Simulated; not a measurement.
# Ga2O3 (C2/m): the host for defect calculations, part 2 of 2

Aim: the runs on the perfect crystal Ga2O3 (C2/m) that a defect calculation needs first.

Plane-wave PAW DFT, PBEsol; relaxation of the host's cell and atoms; PAW set soft_1 (the session's first sound run).

So far. Step 3 (Dielectric tensors of the host): The principal values of the electronic dielectric tensor are 4.10, 4.20 and 4.21. The principal values of the static dielectric tensor are 10.87, 10.92 and 13.83.

## Step 4: Defect free supercell relaxed in its symmetry

This step: plane-wave PAW DFT, PBEsol; relaxation of the defect-free supercell in its symmetry; PAW set soft_1.

System of this step: Ga2O3 (C2/m). The cell holds 120 atoms: 48 Ga and 72 O. Cell: a = 12.278 Å, b = 9.142 Å, c = 11.621 Å, α = 90.0°, β = 103.7°, γ = 90.0°.

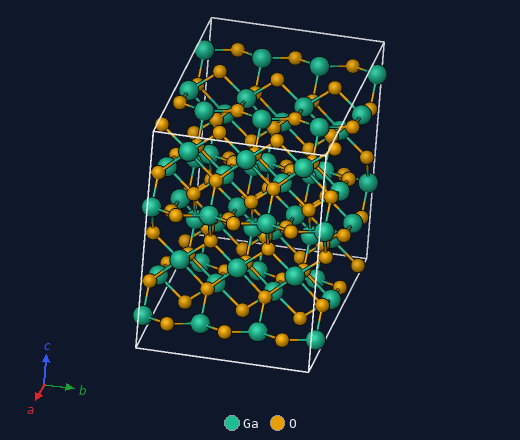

The cell of this step (gallium teal, oxygen orange). Some periodic images of atoms are drawn too.

Input file pristine.symmetric/input.yaml:

```yaml
crystal:
  lattice:
    - [12.2779581966, 0.0, 0.0078688676]
    - [0.0, 9.1418946025, 0.0]
    - [-2.7604537593, 0.0, 11.2879152185]
  atoms:
    - { symbol: Ga, position: [0.3412764858, 0.0, 0.3427201886] }
    - { symbol: Ga, position: [0.8412764858, 0.1666666667, 0.3427201886] }
    - { symbol: Ga, position: [0.1587235142, 0.1666666667, 0.1572798114] }
    - { symbol: Ga, position: [0.6587235142, 0.0, 0.1572798114] }
    - { symbol: Ga, position: [0.4094922641, 0.1666666667, 0.1023013088] }
    - { symbol: Ga, position: [0.9094922641, 0.0, 0.1023013088] }
    - { symbol: Ga, position: [0.0905077359, 0.0, 0.3976986912] }
    - { symbol: Ga, position: [0.5905077359, 0.1666666667, 0.3976986912] }
    - { symbol: O, position: [0.0037884346, 0.1666666667, 0.3720424594] }
    - { symbol: O, position: [0.5037884346, 0.0, 0.3720424594] }
    - { symbol: O, position: [0.4962115654, 0.0, 0.1279575406] }
    - { symbol: O, position: [0.9962115654, 0.1666666667, 0.1279575406] }
    - { symbol: O, position: [0.3267873152, 0.1666666667, 0.2186196626] }
    - { symbol: O, position: [0.8267873152, 0.0, 0.2186196626] }
    - { symbol: O, position: [0.1732126848, 0.0, 0.2813803374] }
    - { symbol: O, position: [0.6732126848, 0.1666666667, 0.2813803374] }
    - { symbol: O, position: [0.1652740744, 0.0, 0.0547632684] }
    - { symbol: O, position: [0.6652740744, 0.1666666667, 0.0547632684] }
    - { symbol: O, position: [0.3347259256, 0.1666666667, 0.4452367316] }
    - { symbol: O, position: [0.8347259256, 0.0, 0.4452367316] }
    - { symbol: Ga, position: [0.3412764858, 0.0, 0.8427201886] }
    - { symbol: Ga, position: [0.8412764858, 0.1666666667, 0.8427201886] }
    - { symbol: Ga, position: [0.1587235142, 0.1666666667, 0.6572798114] }
    - { symbol: Ga, position: [0.6587235142, 0.0, 0.6572798114] }
    - { symbol: Ga, position: [0.4094922641, 0.1666666667, 0.6023013088] }
    - { symbol: Ga, position: [0.9094922641, 0.0, 0.6023013088] }
    - { symbol: Ga, position: [0.0905077359, 0.0, 0.8976986912] }
    - { symbol: Ga, position: [0.5905077359, 0.1666666667, 0.8976986912] }
    - { symbol: O, position: [0.0037884346, 0.1666666667, 0.8720424594] }
    - { symbol: O, position: [0.5037884346, 0.0, 0.8720424594] }
[... 84 atom lines left out ...]
    - { symbol: O, position: [0.1732126848, 0.6666666667, 0.7813803374] }
    - { symbol: O, position: [0.6732126848, 0.8333333333, 0.7813803374] }
    - { symbol: O, position: [0.1652740744, 0.6666666667, 0.5547632684] }
    - { symbol: O, position: [0.6652740744, 0.8333333333, 0.5547632684] }
    - { symbol: O, position: [0.3347259256, 0.8333333333, 0.9452367316] }
    - { symbol: O, position: [0.8347259256, 0.6666666667, 0.9452367316] }
basis:
  ecutwfc: 420
  xc_grid: 2
hamiltonian:
  xc: pbesol
  pseudopotentials: { kind: paw, paw: { folder: soft_1 }, xc_functional: pbe }
kpoints:
  mp_grid: { grid: [1, 1, 1] }
scf:
  occupations: { method: fermi_dirac, width: 0.01 }
  max_iter: 100
  lower_state_search: "off"
output:
  forces: true
relax:
  f_tol: 0.015
  max_steps: 60
  escape_saddle: false
checkpoint:
  write: "../pristine.symmetric.run"
  compress: false
  write_wavefunctions: false
  write_every: 100000
```

On the command line:

```sh
> dft run input.yaml --threads 32 --pin off --max-ram 84787MiB --backend cuda --events-out ev --progress --plain --runs-dir out --max-vram 78GiB
```

Numbers of over 12 decimals in the logs are rounded to 6 here.

The program printed:

```text
[...]
device memory: the entry about to start is reckoned to put 4.4 GiB on a device that reports 167.9 GiB free (of which the cap on the GPU budget leaves the run 78.0 GiB)
GPU FFT provider: cuFFT
GPU libraries: cuBLAS 13.8.1, cuFFT 12.4.0, cuSOLVER 12.3.2
GPU matrix products: emulated (plane waves: as basis.precision tells), large ones in fixed point in workspaces of 1.00 GiB
Crystal: 120 atoms, lattice volume = 1267.197 Å³
Basis set: ecut = 420 eV, 24771 PW (Γ), exchange–correlation on 180×128×160 points (8 copies of the dense FFT grid, shifted against one another)
Bands: 648, of which v1, the nominal top of the filled ones, is band 528 counted from 1 (527 counted from 0)
Symmetry: 48 space group operations
[...]
k-points: 1
[...]
GPU buffer pool allocated for 460800 grid points (all kernels)
GPU transforms: local potential and band sums: pruned to the plane-wave sphere, on 81×64×80
[...]
SCF iter   1: F=—  HF=-220127.630838 eV  |Δ(HF+E_count)|=         —  Δρ=1.17e-1  dr2=7.86e1  Hψ=2210
[...]
SCF iter   9: F=-220100.603182 eV  HF=-220100.603182 eV  |Δ(HF+E_count)|=   1.80e-5  Δρ=8.74e-6  dr2=9.60e-7  Hψ=1927
SCF 1 converged in 9 iterations: F = -220100.603182 eV  dr2 = 9.60e-7
[...]
relax step   1: F+E_penalty+E_count = -220100.60318197 eV  Δ(F+E_penalty+E_count) = +0.000e0 eV  max|allowed force component| = 2.842e-2 eV/Å  Δτ_max = 0.0000 Å  (9 SCF iters, dr2 threshold 5.63e-6 eV, accepted)
[...]
relax step   2: F+E_penalty+E_count = -220100.60499395 eV  Δ(F+E_penalty+E_count) = -1.812e-3 eV  max|allowed force component| = 2.049e-2 eV/Å  Δτ_max = 0.0024 Å  (6 SCF iters, accepted)
SCF iter   1: F=—  HF=-220100.603318 eV  |Δ(HF+E_count)|=         —  Δρ=4.75e-4  dr2=9.72e-4  Hψ=1288
[...]
SCF iter   6: F=-220100.606466 eV  HF=-220100.606466 eV  |Δ(HF+E_count)|=   1.09e-7  Δρ=1.69e-6  dr2=3.66e-8  Hψ=2201
SCF 3 converged in 6 iterations: F = -220100.606466 eV  dr2 = 3.66e-8
relax step   3: F+E_penalty+E_count = -220100.60646636 eV  Δ(F+E_penalty+E_count) = -1.472e-3 eV  max|allowed force component| = 7.751e-3 eV/Å  Δτ_max = 0.0036 Å  (6 SCF iters, accepted)
SCF converged after 6 iterations
Free energy (F): -220100.606466 eV
[...]
Internal energy: -220100.606466 eV  (E = F + TS)
E sigma→0 (E₀):  -220100.606466 eV
Fermi energy:    9.027178 eV
[...]
--- Forces (eV/Å), atoms counted from 1 ---
  atom   1  Ga    -0.00775126    -0.00000000     0.00589304
  atom   2  Ga    -0.00775126    -0.00000000     0.00589304
  atom   3  Ga     0.00775126     0.00000000    -0.00589304
  atom   4  Ga     0.00775126     0.00000000    -0.00589304
  atom   5  Ga     0.00428118     0.00000000    -0.00049835
  atom   6  Ga     0.00428118     0.00000000    -0.00049835
  [... 114 more lines of this table ...]
  max |Σ_I F_I| component: 2.52e-17 eV/Å
--- Relaxed structure (3 steps of the walk, 3 accepted, 0 SCFs on fresh bases) ---
  F+E_penalty+E_count = -220100.60646636 eV   max|allowed force component| = 7.751e-3 eV/Å
  atoms:
    - { symbol: Ga, position: [0.341335, 0, 0.342704] }
    - { symbol: Ga, position: [0.841335, 0.166667, 0.342704] }
    - { symbol: Ga, position: [0.158665, 0.166667, 0.157296] }
    - { symbol: Ga, position: [0.658665, 0, 0.157296] }
    - { symbol: Ga, position: [0.409589, 0.166667, 0.102330] }
    - { symbol: Ga, position: [0.909589, 0, 0.102330] }
  [... 114 more lines of this table ...]
```

It took 3.2 s on 1 × NVIDIA GB200 with 32 threads of Arm Neoverse V2, shared host; peak memory 1.2 GiB; 9.4 s of CPU time.

Step by step:

```
step  energy less that of the first step (eV)  largest force component (eV/Å)
   1                                   0.0000                          0.0284
   2                                  -0.0018                          0.0205
   3                                  -0.0033                          0.0078
```

The run keeps the 48 symmetry operations that it works with, so distortions that break them were not tested.

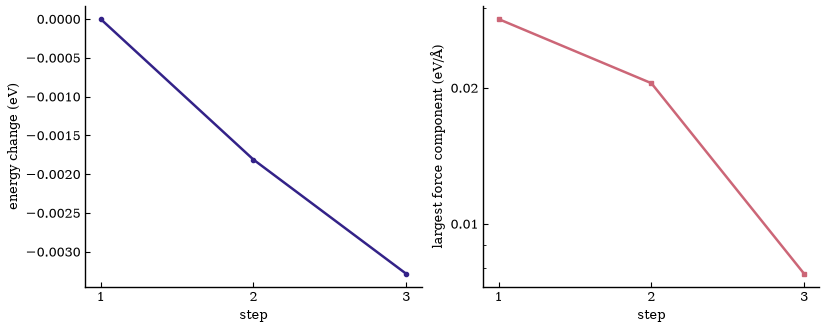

Energy and largest force along the relaxation.

First to last step the energy falls by 0.003 eV; the largest move, 0.006 Å, is that of O19 and 23 other atoms alike.

## Step 5: Defect free supercell relaxed from displaced atoms

This step: plane-wave PAW DFT, PBEsol; relaxation of the defect-free supercell from random displacements, a test of the host's stability; PAW set soft_1.

pristine.rattled/input.yaml, as its differences from pristine.symmetric/input.yaml of step 4:

```diff
@@ -59,6 +59,6 @@
   f_tol: 0.015
-  max_steps: 60
-  escape_saddle: false
+  max_steps: 120
+  random_displacement: { amplitude: 0.06, seed: 878 }
 checkpoint:
-  write: "../pristine.symmetric.run"
+  write: "../pristine.rattled.run"
   compress: false
```

The program printed:

```text
[...]
Crystal: 120 atoms, lattice volume = 1267.197 Å³
Basis set: ecut = 420 eV, 24771 PW (Γ), exchange–correlation on 180×128×160 points (8 copies of the dense FFT grid, shifted against one another)
Bands: 648, of which v1, the nominal top of the filled ones, is band 528 counted from 1 (527 counted from 0)
Symmetry: 1 space group operations
k-points: 1
[...]
SCF iter   1: F=—  HF=-220124.261657 eV  |Δ(HF+E_count)|=         —  Δρ=1.17e-1  dr2=7.87e1  Hψ=2033
[...]
SCF iter   2: F=—  HF=-220105.124773 eV  |Δ(HF+E_count)|=    1.91e1  Δρ=5.36e-2  dr2=1.90e1  Hψ=1209
[...]
SCF iter   9: F=-220097.244796 eV  HF=-220097.244796 eV  |Δ(HF+E_count)|=   1.78e-5  Δρ=8.22e-6  dr2=1.03e-6  Hψ=1885
SCF 1 converged in 9 iterations: F = -220097.244796 eV  dr2 = 1.03e-6
[...]
relax step   1: F+E_penalty+E_count = -220097.24479593 eV  Δ(F+E_penalty+E_count) = +0.000e0 eV  max|allowed force component| = 1.999e0 eV/Å  Δτ_max = 0.0000 Å  (9 SCF iters, dr2 threshold 5.63e-6 eV, accepted)
[...]
relax step   2: F+E_penalty+E_count = -220099.58804068 eV  Δ(F+E_penalty+E_count) = -2.343e0 eV  max|allowed force component| = 1.118e0 eV/Å  Δτ_max = 0.0678 Å  (7 SCF iters, dr2 threshold 1.00e-4 eV, accepted)
relax step   3: F+E_penalty+E_count = -220100.60355763 eV  Δ(F+E_penalty+E_count) = -1.016e0 eV  max|allowed force component| = 5.350e-2 eV/Å  Δτ_max = 0.0598 Å  (6 SCF iters, dr2 threshold 7.82e-5 eV, accepted)
relax step   4: F+E_penalty+E_count = -220100.60357472 eV  Δ(F+E_penalty+E_count) = -1.709e-5 eV  max|allowed force component| = 5.418e-2 eV/Å  Δτ_max = 0.0000 Å  (5 SCF iters, accepted)
[...]
SCF iter   1: F=—  HF=-220100.603747 eV  |Δ(HF+E_count)|=         —  Δρ=1.36e-3  dr2=7.40e-3  Hψ=1289
[...]
SCF iter   2: F=—  HF=-220100.601841 eV  |Δ(HF+E_count)|=   1.91e-3  Δρ=6.62e-4  dr2=1.77e-3  Hψ=986
[...]
SCF iter   7: F=-220100.606740 eV  HF=-220100.606740 eV  |Δ(HF+E_count)|=   1.51e-8  Δρ=1.46e-6  dr2=3.04e-8  Hψ=1737
SCF 5 converged in 7 iterations: F = -220100.606740 eV  dr2 = 3.04e-8
[...]
relax step   5: F+E_penalty+E_count = -220100.60673997 eV  Δ(F+E_penalty+E_count) = -3.165e-3 eV  max|allowed force component| = 2.185e-3 eV/Å  Δτ_max = 0.0087 Å  (7 SCF iters, accepted)
SCF converged after 7 iterations
Free energy (F): -220100.606740 eV
[...]
Internal energy: -220100.606740 eV  (E = F + TS)
E sigma→0 (E₀):  -220100.606740 eV
Fermi energy:    9.027280 eV
[...]
--- Forces (eV/Å), atoms counted from 1 ---
  atom   1  Ga     0.00047551    -0.00000622     0.00077120
  atom   2  Ga    -0.00025014    -0.00006808    -0.00017183
  atom   3  Ga    -0.00003854     0.00065586    -0.00040424
  atom   4  Ga    -0.00005481     0.00012570     0.00009776
  atom   5  Ga     0.00067660     0.00017840    -0.00029832
  atom   6  Ga    -0.00036012     0.00019441    -0.00114325
  [... 114 more lines of this table ...]
  max |Σ_I F_I| component: 4.37e-6 eV/Å
--- Relaxed structure (5 steps of the walk, 5 accepted, 0 SCFs on fresh bases) ---
  F+E_penalty+E_count = -220100.60673997 eV   max|allowed force component| = 2.185e-3 eV/Å
  atoms:
    - { symbol: Ga, position: [0.340974, 0.000497, 0.342950] }
    - { symbol: Ga, position: [0.840961, 0.167173, 0.342961] }
    - { symbol: Ga, position: [0.158502, 0.167173, 0.157348] }
    - { symbol: Ga, position: [0.658493, 0.000525, 0.157344] }
    - { symbol: Ga, position: [0.409405, 0.167188, 0.102551] }
    - { symbol: Ga, position: [0.909440, 0.000506, 0.102578] }
  [... 114 more lines of this table ...]
```

Wall time 4.4 s (1 × NVIDIA GB200 with 32 threads); peak memory 1.2 GiB.

Step by step:

```
step  energy less that of the first step (eV)  largest force component (eV/Å)
   1                                   0.0000                          1.9987
   2                                  -2.3432                          1.1185
   3                                  -3.3588                          0.0535
   4                                  -3.3588                          0.0542
   5                                  -3.3619                          0.0022
```

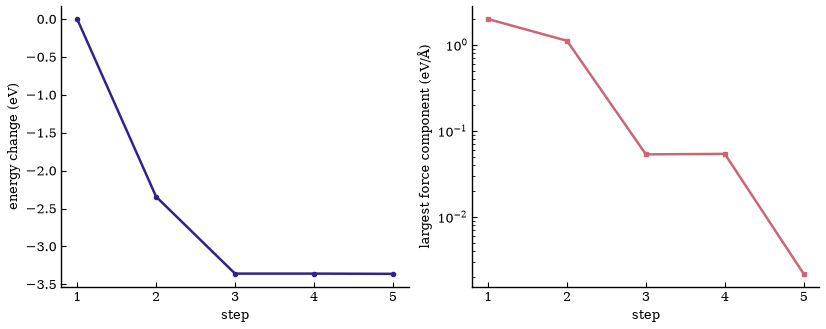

Energy and largest force along the relaxation.

The relaxation ends 28 meV an atom lower than the displaced start, with a largest force component of 0.0022 eV/Å.

## Step 6: Host on a dense mesh

This step: plane-wave PAW DFT, PBEsol; single point of the defect-free host, a test of the k-point sampling; PAW set soft_1.

System of this step: Ga2O3 (C2/m). The structure is monoclinic, space group C2/m (No. 12). The conventional cell has a = 12.278 Å, b = 3.047 Å, c = 5.810 Å, α = 90.00°, β = 103.71°, γ = 90.00°. Nearest to Ga lie 6 O at 1.94 to 2.08 Å. Ga has 4 O at 1.84 to 1.87 Å nearest. Nearest to O lie 3 Ga at 1.84 to 1.94 Å. O has 4 Ga at 1.87 to 2.08 Å nearest. Nearest to O lie 3 Ga at 1.84 to 1.95 Å. Farther neighbours and most contacts between anions are not listed.

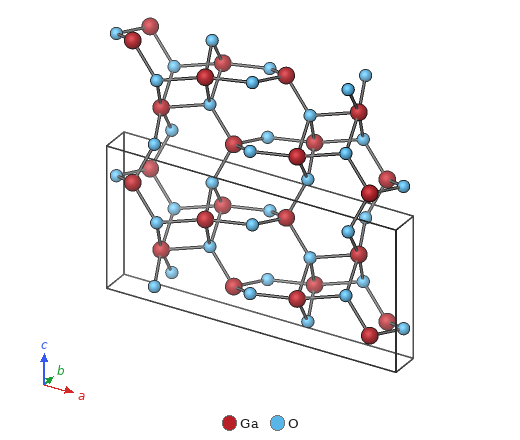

The cell of this step (gallium red, oxygen blue). 1×1×2 conventional cells are drawn. Some periodic images of atoms are drawn too.

Input file dense/input.yaml:

```yaml
crystal:
  lattice:
    - [6.1389790983, -1.5236491004, 0.0039344338]
    - [6.1389790983, 1.5236491004, 0.0039344338]
    - [-1.3802268796, 0.0, 5.6439576092]
  atoms:
    - { symbol: Ga, position: [0.3412764858, 0.3412764858, 0.6854403771] }
    - { symbol: Ga, position: [0.6587235142, 0.6587235142, 0.3145596229] }
    - { symbol: Ga, position: [0.9094922641, 0.9094922641, 0.2046026177] }
    - { symbol: Ga, position: [0.0905077359, 0.0905077359, 0.7953973823] }
    - { symbol: O, position: [0.5037884346, 0.5037884346, 0.7440849188] }
    - { symbol: O, position: [0.4962115654, 0.4962115654, 0.2559150812] }
    - { symbol: O, position: [0.8267873152, 0.8267873152, 0.4372393251] }
    - { symbol: O, position: [0.1732126848, 0.1732126848, 0.5627606749] }
    - { symbol: O, position: [0.1652740744, 0.1652740744, 0.1095265368] }
    - { symbol: O, position: [0.8347259256, 0.8347259256, 0.8904734632] }
basis:
  ecutwfc: 420
  xc_grid: 2
hamiltonian:
  xc: pbesol
  pseudopotentials: { kind: paw, paw: { folder: soft_1 }, xc_functional: pbe }
kpoints:
  mp_grid: { grid: [9, 9, 5] }
scf:
  occupations: { method: fermi_dirac, width: 0.01 }
  max_iter: 100
  lower_state_search: "off"
checkpoint:
  write: "../dense.run"
  compress: false
  write_wavefunctions: false
  write_every: 100000
```

The program printed:

```text
[...]
GPU FFT provider: cuFFT
GPU libraries: cuBLAS 13.8.1, cuFFT 12.4.0, cuSOLVER 12.3.2
[...]
Crystal: 10 atoms, lattice volume = 105.600 Å³
Basis set: ecut = 420 eV, 2045 PW (Γ), FFT grids on a1−a2, a2, a3, exchange–correlation on 48×90×80 points (8 copies of the dense FFT grid, shifted against one another)
Bands: 54, of which v1, the nominal top of the filled ones, is band 44 counted from 1 (43 counted from 0)
Symmetry: 4 space group operations
[...]
k-points: 115 of 405
[...]
GPU buffer pool allocated for 43200 grid points (all kernels)
[...]
SCF iter   1: F=—  HF=-18344.096142 eV  |Δ(HF+E_count)|=         —  Δρ=1.16e-1  dr2=6.45e0  Hψ=20814
[...]
SCF iter  10: F=-18341.867153 eV  HF=-18341.867153 eV  |Δ(HF+E_count)|=   1.37e-7  Δρ=5.32e-6  dr2=2.39e-8  Hψ=15445
SCF 1 converged in 10 iterations: F = -18341.867153 eV  dr2 = 2.39e-8
[...]
SCF converged after 10 iterations
Free energy (F): -18341.867153 eV
[...]
Internal energy: -18341.867153 eV  (E = F + TS)
E sigma→0 (E₀):  -18341.867153 eV
Fermi energy:    9.023346 eV
[...]
```

Run time: 1.7 s. Hardware: 1 × NVIDIA GB200 with 32 threads; peak memory 1.1 GiB; 4.2 s of CPU time.

## Step 7: Defect free supercell at the zone centre

System of this step: Ga2O3 (C2/m). The cell holds 120 atoms: 48 Ga and 72 O. Its edges and angles: a = 12.278 Å, b = 9.142 Å, c = 11.621 Å, α = 90.0°, β = 103.7°, γ = 90.0°.

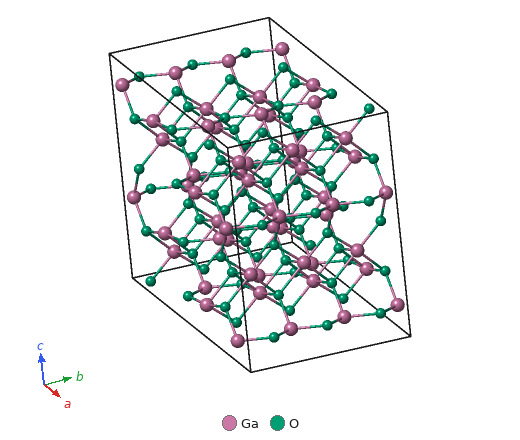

The cell of this step (gallium pink, oxygen teal). Some periodic images of atoms are drawn too.

pristine.sampling_gamma/input.yaml, as its differences from pristine.rattled/input.yaml of step 5:

```diff
@@ -55,10 +55,4 @@
   lower_state_search: "off"
-output:
-  forces: true
-relax:
-  f_tol: 0.015
-  max_steps: 120
-  random_displacement: { amplitude: 0.06, seed: 878 }
 checkpoint:
-  write: "../pristine.rattled.run"
+  write: "../pristine.sampling_gamma.run"
   compress: false
```

The program printed:

```text
[...]
GPU FFT provider: cuFFT
GPU libraries: cuBLAS 13.8.1, cuFFT 12.4.0, cuSOLVER 12.3.2
[...]
Crystal: 120 atoms, lattice volume = 1267.197 Å³
Basis set: ecut = 420 eV, 24771 PW (Γ), exchange–correlation on 180×128×160 points (8 copies of the dense FFT grid, shifted against one another)
Bands: 648, of which v1, the nominal top of the filled ones, is band 528 counted from 1 (527 counted from 0)
Symmetry: 48 space group operations
[...]
k-points: 1
[...]
GPU buffer pool allocated for 460800 grid points (all kernels)
[...]
SCF iter   1: F=—  HF=-220127.630838 eV  |Δ(HF+E_count)|=         —  Δρ=1.17e-1  dr2=7.86e1  Hψ=2210
[...]
SCF iter  10: F=-220100.603182 eV  HF=-220100.603182 eV  |Δ(HF+E_count)|=   5.29e-7  Δρ=2.03e-6  dr2=4.69e-8  Hψ=1599
SCF 1 converged in 10 iterations: F = -220100.603182 eV  dr2 = 4.69e-8
[...]
SCF converged after 10 iterations
Free energy (F): -220100.603182 eV
[...]
Internal energy: -220100.603182 eV  (E = F + TS)
E sigma→0 (E₀):  -220100.603182 eV
Fermi energy:    9.025698 eV
[...]
```

It took 2 s on 1 × NVIDIA GB200 with 32 threads; peak memory 1.1 GiB.

## Step 8: Defect free supercell at the quarter point

The supercell is run at one point off the zone centre, to see how far that sampling misses the dense mesh.

pristine.sampling_quarter/input.yaml, as its differences from pristine.sampling_gamma/input.yaml of step 7:

```diff
@@ -50,3 +50,3 @@
 kpoints:
-  mp_grid: { grid: [1, 1, 1] }
+  mp_grid: { grid: [1, 1, 1], shift: [0.25, 0.25, 0.25] }
 scf:
@@ -56,3 +56,3 @@
 checkpoint:
-  write: "../pristine.sampling_gamma.run"
+  write: "../pristine.sampling_quarter.run"
   compress: false
```

The program printed:

```text
[...]
GPU FFT provider: cuFFT
GPU libraries: cuBLAS 13.8.1, cuFFT 12.4.0, cuSOLVER 12.3.2
[...]
Crystal: 120 atoms, lattice volume = 1267.197 Å³
Basis set: ecut = 420 eV, 24771 PW (Γ), exchange–correlation on 180×128×160 points (8 copies of the dense FFT grid, shifted against one another)
Bands: 648, of which v1, the nominal top of the filled ones, is band 528 counted from 1 (527 counted from 0)
Symmetry: 24 space group operations
k-points: 1
[...]
GPU buffer pool allocated for 460800 grid points (all kernels)
[...]
SCF iter   1: F=—  HF=-220129.174819 eV  |Δ(HF+E_count)|=         —  Δρ=1.16e-1  dr2=7.74e1  Hψ=2168
[...]
SCF iter  10: F=-220102.434234 eV  HF=-220102.434234 eV  |Δ(HF+E_count)|=   4.55e-7  Δρ=1.60e-6  dr2=3.37e-8  Hψ=1600
SCF 1 converged in 10 iterations: F = -220102.434234 eV  dr2 = 3.37e-8
[...]
SCF converged after 10 iterations
Free energy (F): -220102.434234 eV
[...]
Internal energy: -220102.434234 eV  (E = F + TS)
E sigma→0 (E₀):  -220102.434234 eV
Fermi energy:    9.450311 eV
[...]
```

Elapsed: 1.7 s, on 1 × NVIDIA GB200 with 32 threads; peak memory 1.4 GiB.

## Step 9: Outcome

```yaml
primitive_cell_vectors_lengths: 6.325, 6.325, 5.810 Å
electronic_dielectric_constant: principal values (4.10, 4.20, 4.21)
static_dielectric_constant: principal values (10.87, 10.92, 13.83)
gap_on_the_k_mesh_of_the_response_run_pbesol: 2.23 eV
supercell_relaxed_in_its_symmetry_less_the_displaced_and_relaxed_one: 0.000 eV
energy_an_atom_at_the_zone_centre_alone_less_that_on_the_dense_mesh: 0.015 eV
energy_an_atom_at_one_point_at_less_that_on_the_dense_mesh: 0.000 eV
```

Step 5: The energy fell by 3.362 eV from the randomly displaced start; against the sites as typed, O98 ends farthest off, by 0.01 Å, once the mean shift is taken out. The displaced cell ends within 0.01 eV of the symmetric one relaxed in its symmetry, so no lower structure shows in this supercell. The k-mesh can miss the band edges, so this gap is an upper bound at this level. All at zero temperature.

[Logs are printed without paths, hosts, clocks, repeated set-up lines and the standing remarks that a program may print on its own settings, such as how far it seeks lower states.]

[Hosts, paths, dates, database ids (printed as entryN), source tags and the programs' standing remarks are cut or masked in the printed files.]

[Runs of the host that timed out are not shown.]

[For some hosts the program warned that the k-mesh of the response run may be too coarse for force constants and the static dielectric constant; such warnings are not always shown.]

[The program warned that the k-mesh of a response run behind this text may be too coarse: force constants, and the static dielectric constant and all else formed from them, are not shown converged.]
